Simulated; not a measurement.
# TiAl3(100) (I4/mmm bulk, slab 6 Å thick) with one Nb in place of Ti in a 2 × 1 cell: what a tunnelling microscope would see, part 2 of 2

Aim: relax TiAl3(100) (I4/mmm bulk, slab 6 Å thick) with one Nb in place of Ti in a 2 × 1 cell, then simulate its STM images at several biases.

DFT PBE, scalar-relativistic, plane waves, PAW. The steps go on from the part before.

## Step 3: Densities by energy window

The windows are in eV from the zero of bias; a denser mesh resolves them.

The input, input.yaml:

```yaml
crystal:
  lattice:
    - [7.64442708, 0.0, 0.0]
    - [0.0, 8.56133759, 0.0]
    - [0.0, 0.0, 25.7333203686]
  atoms:
    - { symbol: Ti, position: [0.25, 0.5, 0.3886012321] }
    - { symbol: Ti, position: [0.75, 0.5, 0.3886012321] }
    - { symbol: Al, position: [0.25, 0.0, 0.3886012321] }
    - { symbol: Al, position: [0.75, 0.0, 0.3886012321] }
    - { symbol: Al, position: [0.0, 0.25, 0.3886012321] }
    - { symbol: Al, position: [0.5, 0.25, 0.3886012321] }
    - { symbol: Al, position: [0.0, 0.75, 0.3886012321] }
    - { symbol: Al, position: [0.5, 0.75, 0.3886012321] }
    - { symbol: Ti, position: [0.0, 0.0, 0.4628670804] }
    - { symbol: Ti, position: [0.5, 0.0, 0.4628670804] }
    - { symbol: Al, position: [0.0, 0.5, 0.4628670804] }
    - { symbol: Al, position: [0.5, 0.5, 0.4628670804] }
    - { symbol: Al, position: [0.25, 0.75, 0.4628670804] }
    - { symbol: Al, position: [0.75, 0.75, 0.4628670804] }
    - { symbol: Al, position: [0.25, 0.25, 0.4628670804] }
    - { symbol: Al, position: [0.75, 0.25, 0.4628670804] }
    - { symbol: Ti, position: [0.2492933635, 0.5, 0.5381566722] }
    - { symbol: Ti, position: [0.7507066365, 0.5, 0.5381566722] }
    - { symbol: Al, position: [0.2486624678, 0.0, 0.5378923639] }
    - { symbol: Al, position: [0.7513375322, 0.0, 0.5378923639] }
    - { symbol: Al, position: [0.0, 0.2507427809, 0.5401883994] }
    - { symbol: Al, position: [0.5, 0.2518093418, 0.539811613] }
    - { symbol: Al, position: [0.0, 0.7492572191, 0.5401883994] }
    - { symbol: Al, position: [0.5, 0.7481906582, 0.539811613] }
    - { symbol: Ti, position: [0.0, 0.0, 0.6128275017] }
    - { symbol: Nb, position: [0.5, 0.0, 0.6107344948] }
    - { symbol: Al, position: [0.0, 0.5, 0.6132441806] }
    - { symbol: Al, position: [0.5, 0.5, 0.6125081138] }
    - { symbol: Al, position: [0.2518402365, 0.7555561263, 0.6151558834] }
    - { symbol: Al, position: [0.7481597635, 0.7555561263, 0.6151558834] }
    - { symbol: Al, position: [0.2518402365, 0.2444438737, 0.6151558834] }
    - { symbol: Al, position: [0.7481597635, 0.2444438737, 0.6151558834] }
basis:
  ecutwfc: 420.0
  fft_grid_basis: typed
kpoints:
  mp_grid: { grid: [8, 7, 1] }
hamiltonian:
  xc: pbe
  pseudopotentials: { kind: paw }
scf:
  occupations: { method: gaussian, width: 0.1 }
output:
  forces: true
  eigenvalues: true
  band_densities:
    - { e_range: [-2.0, -1.0] }
    - { e_range: [-1.0, -0.5] }
    - { e_range: [-0.5, -0.25] }
    - { e_range: [-0.25, 0.0] }
    - { e_range: [0.0, 0.25] }
    - { e_range: [0.25, 0.5] }
    - { e_range: [0.5, 1.0] }
    - { e_range: [1.0, 1.5] }
  band_residual_tolerance: 1.0e-05
  write_potential: true
  elf: true
  write_density: true
  volumetric_format: npy
efield:
  axis: 3
  dipole_correction: true
  ramp_width: 0.04
checkpoint:
  read: start.run
  write: ck
  compress: false
  write_wavefunctions: false
  write_every: 100000
```

Run with:

```
dft run input.yaml --threads 4 --pin off --max-ram 8847MiB --backend cpu --events-out ev --progress --plain --runs-dir out
```

Log:

```text
Warning: RAYON_NUM_THREADS=4 ignored (pool sized by the plan → 4); use --threads N
Engine: dft, aarch64-unknown-linux-gnu
Pseudopotentials: kind: paw
Pseudopotential: Ti, paw, valence charge 12, recommended cutoff 420 eV (normal), Ti.paw
Pseudopotential: Al, paw, valence charge 3, recommended cutoff 420 eV (normal), Al.paw
Pseudopotential: Nb, paw, valence charge 13, recommended cutoff 420 eV (normal), Nb.paw
Functional definition: PBE
  parameter kappa = 0.804
  parameter beta = 0.06672455060314922
  exchange = pbe_x(kappa = kappa, mu = beta*pi^2/3)
  correlation = pbe_c(beta = beta)
Crystal: 32 atoms, lattice volume = 1684.156 Å³
Basis set: ecut = 420 eV, 32907 PW (Γ), exchange–correlation on 108×120×360 points (8 copies of the dense FFT grid, shifted against one another)
Bands: 117, of which v1, the nominal top of the filled ones, is band 85 counted from 1 (84 counted from 0)
Symmetry: 4 space group operations
Space group: Pmm2 (ITA 25), of the structure as read, at distance tolerance 1.2e-4 Å
k-points: 20 of 56
Non-local potential: Ti, projectors of the file, l = 0: 3, l = 1: 2, l = 2: 3, l = 3: 1
Non-local potential: Al, projectors of the file, l = 0: 2, l = 1: 2, l = 2: 1
Non-local potential: Nb, projectors of the file, l = 0: 3, l = 1: 2, l = 2: 2, l = 3: 1
PAW form: soft (Blöchl's): semilocal exchange-correlation on the pseudo side does not see the compensation charge
PAW one-centre angular grid: Ti, 590 points (default); XC on 64 Gauss nodes
PAW one-centre angular grid: Al, 110 points (default); XC on 64 Gauss nodes
PAW one-centre angular grid: Nb, 590 points (default); XC on 64 Gauss nodes
Initial density: read from a saved state, or passed on in memory by an earlier SCF of this step, an earlier step, the calling program or the single point that the run made first
Stability of the state it starts from, as read at its close in the unpolarized treatment: not read negative (Ritz values of 1 − χ₀K, real part plus size of imaginary part, from 1.1 to 2.7, by its mixing steps under the symmetry group of the SCF that read it)
Initial wavefunctions: pseudopotential atomic-orbital guess
Functional: x = pbe(κ = 0.804, μ = 0.2195149727645171), c = pbe(β = 0.06672455060314922)
iter 1 solved again at ethr=8.60e-6 eV; its pass at ethr=3.10e-3 eV (dr2=1.45e-2 eV) is discarded
SCF iter   1: F=—  HF=-34947.689880 eV  |F-HF|=—  |Δ(HF+E_count)|=         —  Δρ=4.34e-4  dr2=8.14e-3  ethr=8.60e-6  p=-0.000 e·Å  D=-9.26e-6 V/Å  ΔV_dip=0.00 eV  dr2_dipole=1.14e-3  V_vac-E_F(+/−)=4.33/4.33 eV  ⟨swp⟩=3.4  Hψ=17437  notcnv=0
efield: sawtooth ramp at fractional position 0.9800 (handed on by an earlier solve), width 0.0400; the density the first Hamiltonian is built on has a dipole p = -0.000 e·Å; the dipole correction subtracts the counter field D = -9.26e-6 V/Å, which shifts the + side's vacuum level by +0.00 eV against the − side's; the planar-averaged density in the ramp window peaks in size at 3.5e-7 e/Å³
preconditioner: auto → LDOS  [metal: Δε(μ)=0.001 eV  Ē_g=4.568 eV  σ=0.100 eV  W_gap=0.01  n_scr=190 (ndim 8)  ℏωp=9.3 eV  f_vac=0.591  D(μ)=23.54/eV (n_scr^D=102)  β→1.0]
SCF iter   2: F=—  HF=-34947.688894 eV  |F-HF|=—  |Δ(HF+E_count)|=   9.86e-4  Δρ=2.41e-4  dr2=1.68e-3  ethr=4.82e-6  p=-0.002 e·Å  D=-2.26e-4 V/Å  ΔV_dip=0.01 eV  dr2_dipole=1.04e-4  V_vac-E_F(+/−)=4.34/4.33 eV  ⟨swp⟩=2.5  Hψ=3906  notcnv=0
SCF iter   3: F=—  HF=-34947.688761 eV  |F-HF|=—  |Δ(HF+E_count)|=   1.33e-4  Δρ=6.41e-5  dr2=1.81e-4  ethr=9.95e-7  p=-0.002 e·Å  D=-1.80e-4 V/Å  ΔV_dip=0.00 eV  dr2_dipole=4.93e-6  V_vac-E_F(+/−)=4.34/4.33 eV  ⟨swp⟩=2.6  Hψ=3781  notcnv=0
SCF iter   4: F=—  HF=-34947.688764 eV  |F-HF|=—  |Δ(HF+E_count)|=   3.45e-6  Δρ=2.46e-5  dr2=2.33e-5  ethr=1.07e-7  p=-0.002 e·Å  D=-1.68e-4 V/Å  ΔV_dip=0.00 eV  dr2_dipole=4.08e-8  V_vac-E_F(+/−)=4.34/4.33 eV  ⟨swp⟩=2.2  Hψ=3380  notcnv=0
SCF iter   5: F=—  HF=-34947.689161 eV  |F-HF|=—  |Δ(HF+E_count)|=   3.97e-4  Δρ=7.07e-6  dr2=2.01e-6  ethr=1.38e-8  p=-0.002 e·Å  D=-1.69e-4 V/Å  ΔV_dip=0.00 eV  dr2_dipole=9.48e-9  V_vac-E_F(+/−)=4.34/4.33 eV  ⟨swp⟩=2.1  Hψ=3480  notcnv=0
SCF iter   6: F=—  HF=-34947.689162 eV  |F-HF|=—  |Δ(HF+E_count)|=   3.77e-7  Δρ=1.76e-6  dr2=1.51e-7  ethr=1.19e-9  p=-0.002 e·Å  D=-1.67e-4 V/Å  ΔV_dip=0.00 eV  dr2_dipole=1.02e-8  V_vac-E_F(+/−)=4.34/4.33 eV  ⟨swp⟩=2.3  Hψ=3348  notcnv=0
SCF iter   7: F=-34947.689162 eV  HF=-34947.689162 eV  |F-HF|=2.99e-8  |Δ(HF+E_count)|=   1.27e-7  Δρ=4.65e-7  dr2=6.92e-9  ethr=5.92e-11  p=-0.002 e·Å  D=-1.67e-4 V/Å  ΔV_dip=0.00 eV  dr2_dipole=1.04e-10  V_vac-E_F(+/−)=4.34/4.33 eV  ⟨swp⟩=37.0  Hψ=23000  notcnv=0
SCF 1 converged in 7 iterations: F = -34947.689162 eV  dr2 = 6.92e-9
WARN: The output density's exchange-correlation potential varies sharply where the density is thin. Do not read a vacuum level from v_tot or v_xc, or from such a field of the output density. On a cell that repeats whose density bears no net charge and no dipole along the vacuum's axis use v_es (v_loc + v_h of the components); under efield.dipole_correction with no amplitude use v_es + v_field, which holds any external_charges[].barrier, or the levels of the report's work_function block, which leave it out; under a non-zero efield.amplitude the vacuum is tilted and has no level; on a cell that repeats and bears such a dipole with no correction it is tilted too, and efield.dipole_correction with no amplitude gives each side of its ramp a level where efield: is served; in a cell that repeats whose density bears a net charge (total_charge, or a fill off its count) it is curved and has none; of a slab under crystal.periodic whose density bears no net charge use v_es, which has a level on each side, short of where the two are joined; of another it falls or rises all the way out and has none; of a slab beside external_charges read slab_vacuum_level instead, which it has where they leave it neutral. The grid or the basis barely resolves most such structure, and the values can differ between equally converged runs; as a rule a tighter scf.convergence.dr2_threshold does not remove it. Where the density itself ripples (under the LDA too) a higher basis.ecutwfc lessens it. The files hold the spikes' plane waves up to the density's cutoff. Files: v_tot_of_output_density and the like, and their columns of v_z.tsv (output.write_potential); v_xc_of_output_density and the like, and their columns of v_comp_z.tsv (output.write_potential_components). Measured: with its Gaussian average of σ = 0.25 Å subtracted twice, the exchange-correlation potential is over 0.1 eV at 1 of the grid points where the equally averaged density (valence and model cores) is under 1e-3 e/Å³, and 0.107 eV at the most among them, at an averaged density of 1.0e-8 e/Å³. See output.write_potential in the manual, Limitations
SCF converged after 7 iterations
Free energy (F): -34947.689162 eV
Harris-Foulkes:  -34947.689162 eV  (|F-HF|=2.99e-8)
Internal energy: -34947.571518 eV  (E = F + TS)
E sigma→0 (E₀):  -34947.630340 eV
Entropy (-TS):   -0.117644 eV (-3.676 meV/atom)
Fermi energy:    -0.001411 eV
Dipole field:    D = -0.000163 V/Å  (p = -0.001513 e·Å, saw-weighted, corrected)
Work function:   Φ+ = 4.3373 eV   Φ− = 4.3331 eV
Levels:          The Fermi level and band energies are counted from a zero that moves with the ramp; work functions are not
--- Per-component energies (eV) ---
  E_band       = -2799.352784
  E_kinetic    = 2825.543922
  E_local      = -93354.508951  (includes V_loc(G=0)·N_el)
  E_nonlocal   = 437.889293
  E_hartree    = 45214.857846
  E_xc         = -1795.708330
  E_vxc        = -1740.028465  (∫ρ·V_xc dr)
  E_paw        = -21628.338696  (= ΣΔE_a)
  E_vpaw       = -1397.961161  (= ΣTr[D̂ρ^β])
  E_aug_tail   = 0.000808  (compensation charges beyond the density's cutoff)
  E_efield     = 0.000000  (sawtooth field / dipole correction)
  E_vefield    = 0.000994  (∫n·V_field dr)
  E_ewald      = 33352.692590
  E_smearing   = -0.117644  (= −TS)
  E_closure    = 0.000000  (closes the sum)
  Σ components = -34947.689162   (vs F -34947.689162, Δ=0.00e0)
--- Forces (eV/Å), atoms counted from 1 ---
  atom   1  Ti     0.02749669     0.00000000     0.08502357
  atom   2  Ti    -0.02749669     0.00000000     0.08502357
  atom   3  Al     0.00871741     0.00000000     0.02519810
  atom   4  Al    -0.00871741     0.00000000     0.02519810
  atom   5  Al     0.00000000     0.15822170    -0.20294712
  atom   6  Al     0.00000000     0.16850249    -0.21392371
  atom   7  Al     0.00000000    -0.15822170    -0.20294712
  atom   8  Al     0.00000000    -0.16850249    -0.21392371
  atom   9  Ti     0.00000000     0.00000000     0.29117738
  atom  10  Ti     0.00000000     0.00000000     0.32098665
  atom  11  Al     0.00000000     0.00000000    -0.00008926
  atom  12  Al     0.00000000     0.00000000     0.00723880
  atom  13  Al    -0.00900682     0.03033682    -0.00303088
  atom  14  Al     0.00900682     0.03033682    -0.00303088
  atom  15  Al    -0.00900682    -0.03033682    -0.00303088
  atom  16  Al     0.00900682    -0.03033682    -0.00303088
  atom  17  Ti     0.00097065     0.00000000    -0.01647857
  atom  18  Ti    -0.00097065     0.00000000    -0.01647857
  atom  19  Al     0.00436749     0.00000000     0.01371166
  atom  20  Al    -0.00436749     0.00000000     0.01371166
  atom  21  Al     0.00000000    -0.00927636    -0.01258166
  atom  22  Al     0.00000000    -0.04338616    -0.00152530
  atom  23  Al     0.00000000     0.00927636    -0.01258166
  atom  24  Al     0.00000000     0.04338616    -0.00152530
  atom  25  Ti     0.00000000     0.00000000     0.00354226
  atom  26  Nb     0.00000000     0.00000000    -0.00375017
  atom  27  Al     0.00000000     0.00000000     0.00723382
  atom  28  Al     0.00000000     0.00000000    -0.01449195
  atom  29  Al     0.00359625    -0.00780837     0.01182491
  atom  30  Al    -0.00359625    -0.00780837     0.01182491
  atom  31  Al     0.00359625     0.00780837     0.01182491
  atom  32  Al    -0.00359625     0.00780837     0.01182491
  max |Σ_I F_I| component: 2.24e-5 eV/Å
--- Band table (eV; the first three rows and the last of 20) ---
[... 4 lines left out ...]
--- Band densities, each state counted as filled ---
  window                                       electrons  max residual (eV)  cut levels
  e_range: [-2, -1]                            17.321429             3.5e-9           0
  e_range: [-1, -0.5]                          15.107143             3.5e-9           0
  e_range: [-0.5, -0.25]                        6.892857             3.1e-9           0
  e_range: [-0.25, 0]                           6.071429             4.7e-9           0
  e_range: [0, 0.25]                            5.714286             4.6e-6           0
  e_range: [0.25, 0.5]                          5.214286             3.5e-6           0
  e_range: [0.5, 1]                             7.821429             3.5e-6           0
  e_range: [1, 1.5]                            13.821429             3.5e-6           0
```

It took 3.2 min on 4 threads of Arm Neoverse V2, shared host; peak memory 5.6 GiB.

Read from this run: work function 4.34 eV.

band_densities.tsv:

```
# window	n_electrons	max_residual_ev	n_cut_levels
# fermi_ev = -0.001411
# range_zeros_ev = -0.001411
# range_zeros_ev: from where a range's energies are measured, in spin up and in spin down where the run solves two channels
e_range_-2_-1	17.321429	3.520e-9	0
e_range_-1_-0.5	15.107143	3.480e-9	0
e_range_-0.5_-0.25	6.892857	3.059e-9	0
e_range_-0.25_0	6.071429	4.691e-9	0
e_range_0_0.25	5.714286	4.650e-6	0
e_range_0.25_0.5	5.214286	3.504e-6	0
e_range_0.5_1	7.821429	3.487e-6	0
e_range_1_1.5	13.821429	3.524e-6	0
```

## Step 4: Tersoff–Hamann images

Tersoff–Hamann simulation (s-wave tip); biases are sample biases.

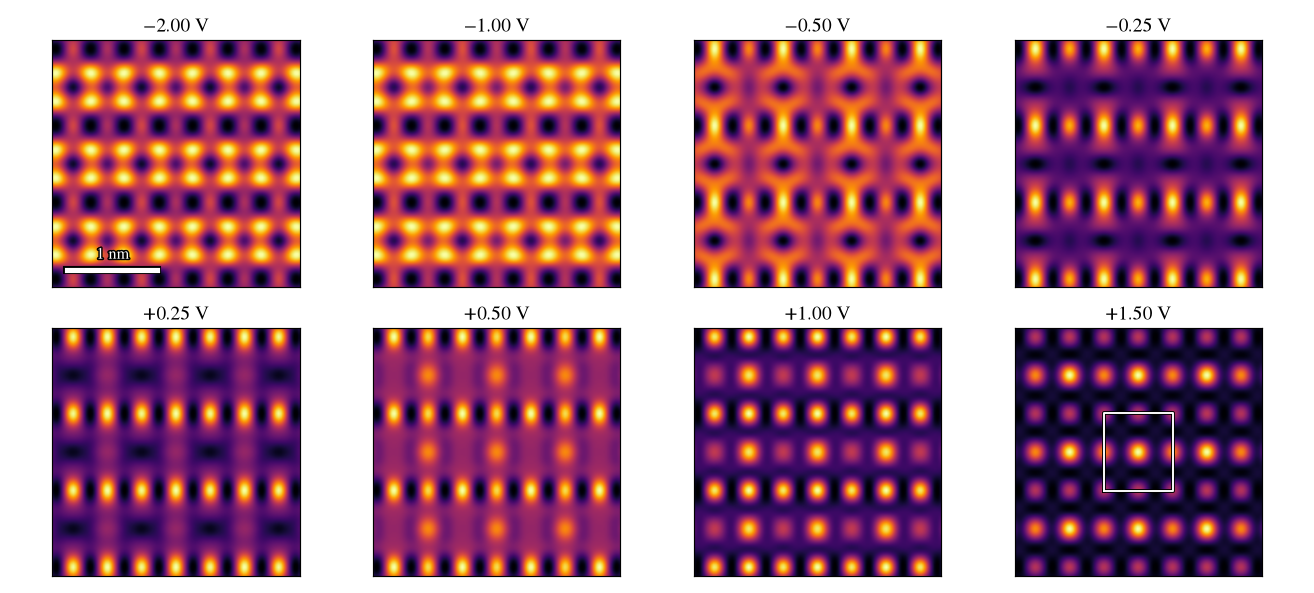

Constant-height images of TiAl3(100) (I4/mmm bulk, slab 6 Å thick) with one Nb in place of Ti in a 2 × 1 cell at 8 sample biases, each on its own colour scale; the last shows the surface cell.

*How do the images change with bias?*

```csv
bias,height (Å),bright/dark,brightest over
−2.00 V,2.5,3.8,top Al atoms next to dopant
−1.00 V,2.5,4.5,top Al atoms next to dopant
−0.50 V,2.5,6.6,top Al atoms away from dopant
−0.25 V,2.5,10,top Al atoms away from dopant
+0.25 V,2.5,6.3,top Al atoms away from dopant
+0.50 V,2.5,5.8,top Al atoms away from dopant
+1.00 V,2.5,3.7,top Al atoms away from dopant and Nb dopant
+1.50 V,2.5,4.8,Nb dopant
```

The slab has states at the Fermi level, though not all of them need reach the top face. Its work function (top face) is 4.34 eV.

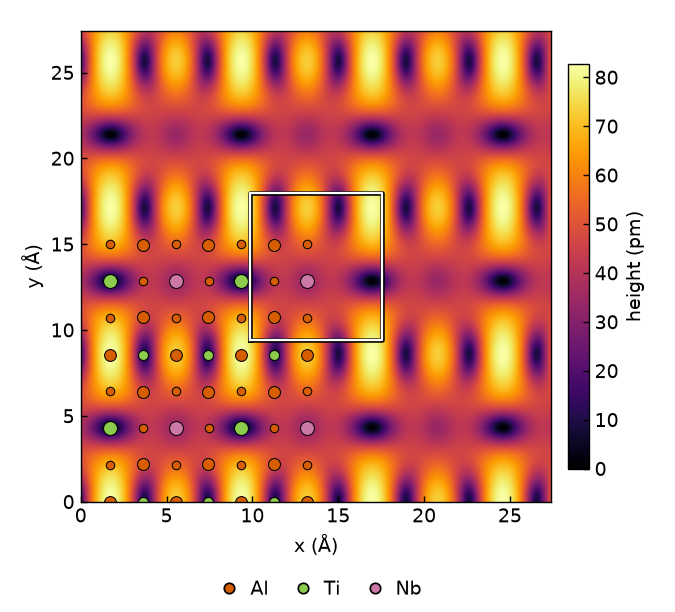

Constant-current image at a set point of 3.8 × 10⁻⁵ e/Å³, bias −0.25 V (filled states); exposed atoms are drawn over one corner and one cell is outlined.

The brightest spots lie over the top Al atoms away from the dopant; the darkest points are over the top Ti atoms. The corrugation is 83 pm at a mean tip height of 3.5 Å.

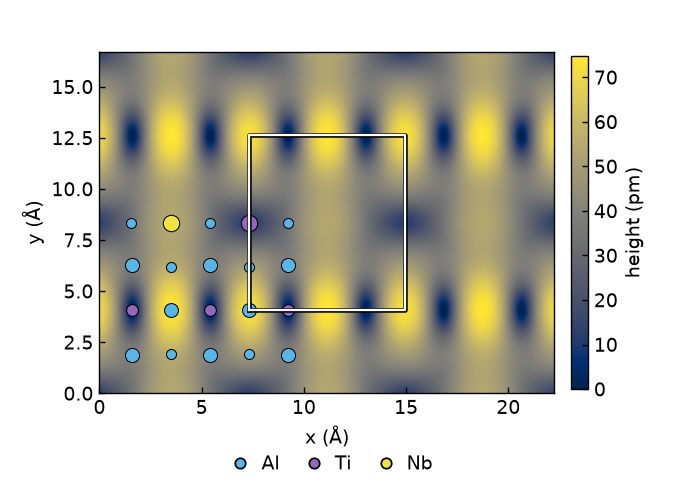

Constant-current image at a set point of 1.4 × 10⁻⁴ e/Å³, bias +0.25 V (empty states); exposed atoms are drawn over one corner and one cell is outlined.

The brightest spots lie over the top Al atoms away from the dopant, with weaker maxima over the Nb dopant; the darkest points are over the Ti atoms about 2.0 Å below the slab's top atoms. The corrugation is 75 pm at a mean tip height of 3.0 Å.

## Step 5: More from the same densities

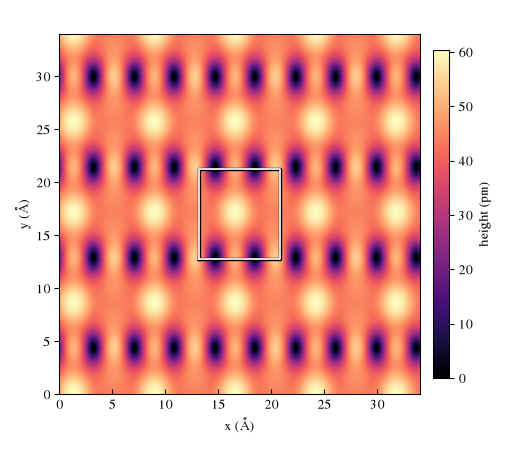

Constant-current image at a set point of 1.3 × 10⁻⁴ e/Å³, sample bias +0.50 V, of TiAl3(100) (I4/mmm bulk, slab 6 Å thick) with one defect in every 2 × 1 cell.

Its site appears as a protrusion about 18 pm above the surface far from it. The brightest spots lie over the Nb dopant, with weaker maxima over the top Al atoms away from the dopant; the darkest points are over the Ti atoms about 2.0 Å below the slab's top atoms.

The relaxed structure:

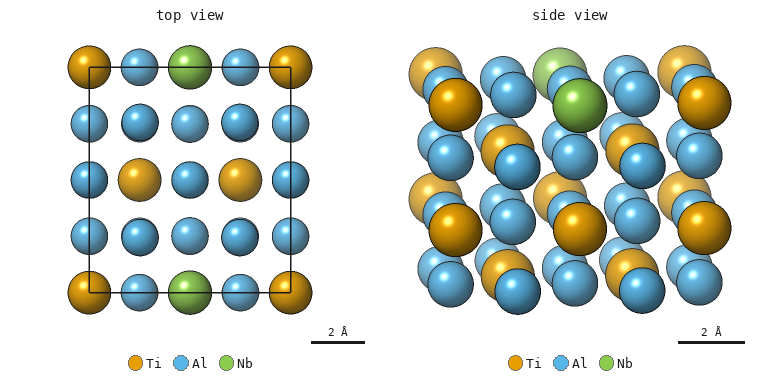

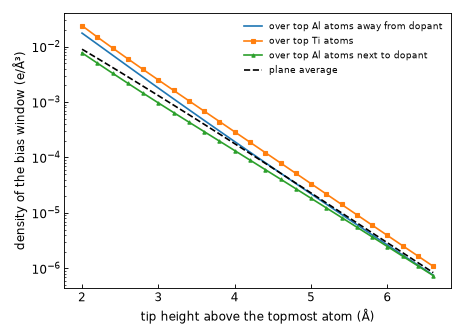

Approach curves over TiAl3(100) (I4/mmm bulk, slab 6 Å thick) with one Nb in place of Ti in a 2 × 1 cell at a sample bias of +1.50 V.

*Estimate the decay constant and the apparent barrier, and compare with the vacuum level.*

Near 4 Å the plane average falls as exp(−2.03 z/Å), a factor of 7.6 per ångström, which gives an apparent barrier of 3.9 eV (0.952 eV Å² times the slope squared). The vacuum level lies 4.34 eV above zero bias.

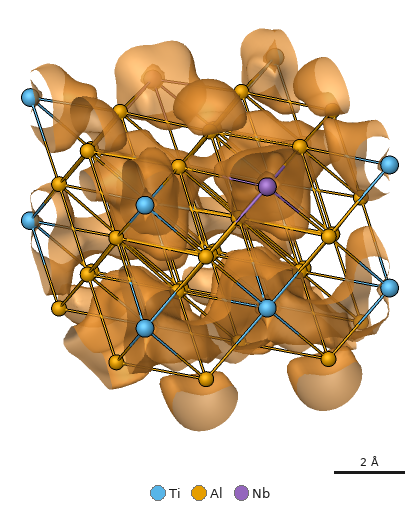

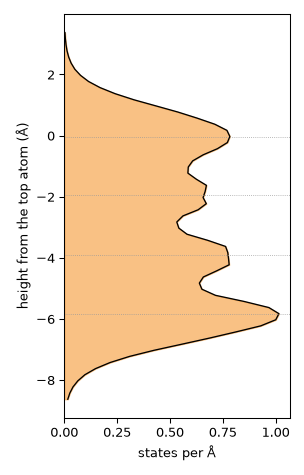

Density of all states between −0.25 and 0.00 eV from the Fermi level in TiAl3(100) (I4/mmm bulk, slab 6 Å thick) with one Nb in place of Ti in a 2 × 1 cell: orange isosurface at 9.7 × 10⁻³ e/Å³, seen from the side, tilted, and its sum over planes (dotted lines mark the atomic planes).

The density is that of the smooth PAW orbitals, smoothed near the nuclei.

*How is this energy window spread over the atomic planes?*

The window holds 6.1 states per cell. Shares by plane, top to bottom: TiNbAl6 26 %, Ti2Al6 19 %, Ti2Al6 23 %, Ti2Al6 32 %. The states spread through the slab.

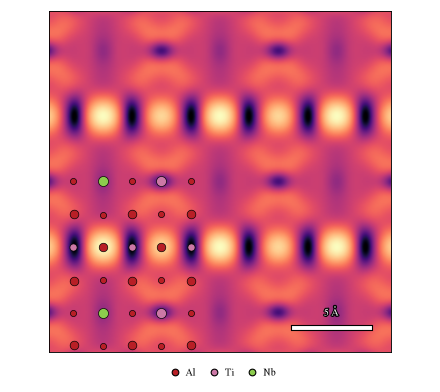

Map of the apparent barrier height, 0.952 eV Å² × (d ln I/dz)², 3.0 Å above TiAl3(100) (I4/mmm bulk, slab 6 Å thick) with one Nb in place of Ti in a 2 × 1 cell at −0.25 V; lighter colours are higher.

*Where is the apparent barrier highest and lowest, and over what range?*

It is highest, 6.1 eV, over the top Al atoms away from the dopant, and lowest, 2.9 eV, over the Ti atoms about 2.0 Å below the slab's top atoms. The vacuum level lies 4.34 eV above zero bias.

## Step 6: Summary of results

What follows sums up all 2 parts.

| quantity | value |
| --- | --- |
| work function, top face | 4.34 eV |
| gap of the slab on its mesh | none (metal) |
| corrugation at −0.25 V, tip 3.5 Å up | 83 pm |
| corrugation at +0.25 V, tip 3.0 Å up | 75 pm |

What this shows: At −0.25 V the brightest spots lie over the top Al atoms away from the dopant; the darkest points are over the top Ti atoms. At +0.25 V the brightest spots lie over the top Al atoms away from the dopant, with weaker maxima over the Nb dopant; the darkest points are over the Ti atoms about 2.0 Å below the slab's top atoms. A real tip's own states and forces would change the contrast.
